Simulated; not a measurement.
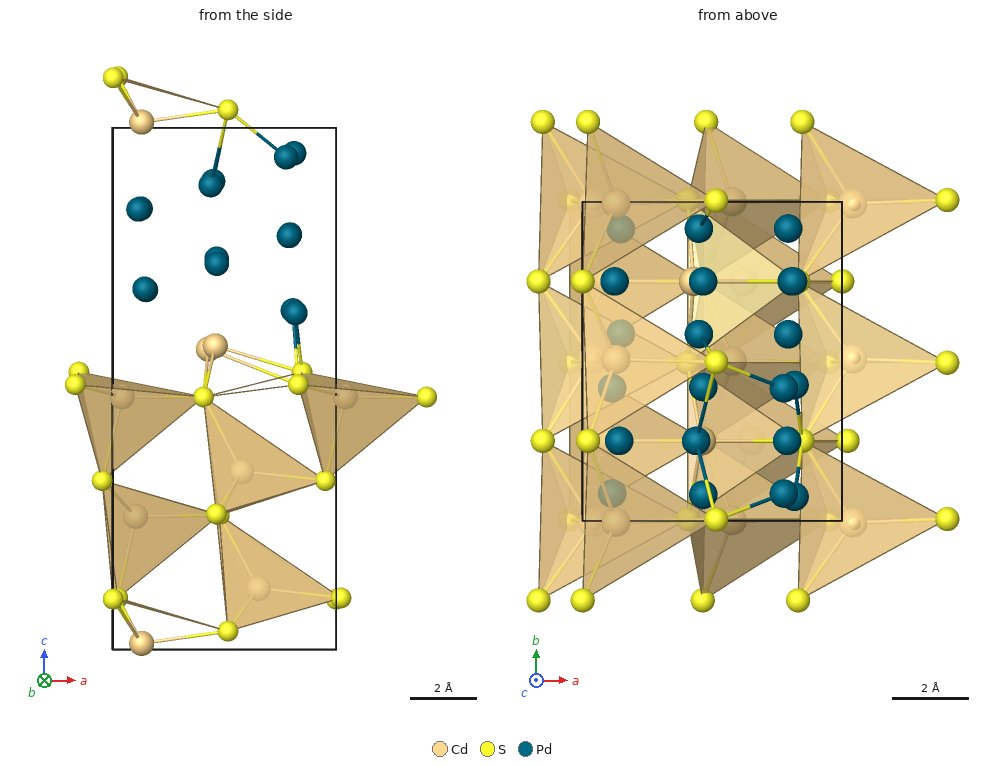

A polyhedral picture of a periodic stack of two materials, seen from the side and from above; the box is the simulation cell in a reduced setting, and 1×1 cells are drawn in the plane (a layer on the cell's face shows at both ends).

Question: Which crystals and which planes make up the interface?

Answer: CdS (1 0 0) (P6_3mc, 24 atoms) and Pd (2 1 1) (Fm-3m, 21 atoms).

Question: Give the in-plane cell and the period of the stack.

Answer: The in-plane vectors are 6.83 and 8.39 Å long, those of CdS, to which Pd is strained; the stack repeats after 16.0 Å.

The atoms and the stacking vector were relaxed with DFT PBE, scalar-relativistic, plane waves, PAW, the in-plane cell held. The two parents, named as they started, are listed structures, not always the stable forms, and thin layers can change their stacking on relaxation.

The PBE cell relaxation behind this (45 atoms in its input) took 36 min on 8 threads of Intel Xeon 6975P-C (Granite Rapids), with a peak memory of 16 GiB. The host was shared, so the time is rough. The program was a development build.
